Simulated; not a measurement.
# Magnetic order in a calculation of ZrCoF₆

ZrCoF₆ (space group R3̄, No. 148). Collinear spins, PBE+U. Red arrows stand for moments up, blue ones for moments down; the arrows' direction in space is only a way to draw them. Other atoms are drawn small. Thin lines mark a cell that repeats in the calculation.

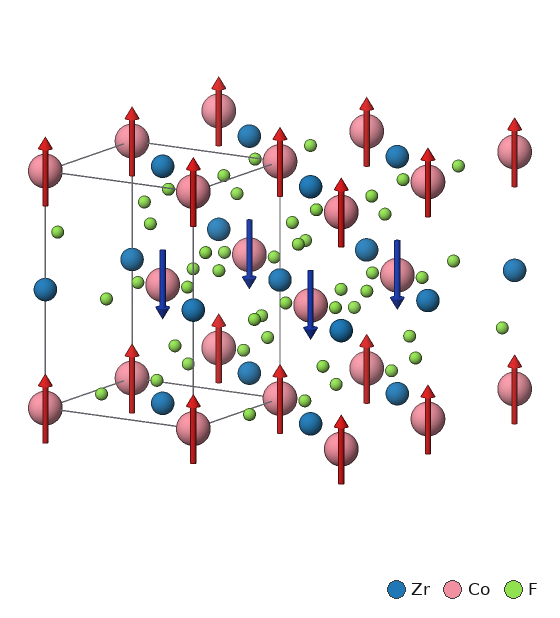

The Co atoms carry 2.61 μB each, as the program attributes them to the atoms. Counted once each, as many moments point up as down, so the order is antiferromagnetic; the picture shows some atoms more than once. Seen from any one Co atom, of the 6 Co at 5.47 Å, 2 are parallel and 4 antiparallel; of the 6 Co at 5.63 Å, 2 are parallel and 4 antiparallel. One run doesn't tell whether another order has a lower energy.

Measured cost: 29 s on 4 threads of Arm Neoverse V2, shared host (SCF, PBE+U, spin-polarised, ZrCoF6, 16 atoms, k-mesh 6×3×6, cutoff 420 eV).
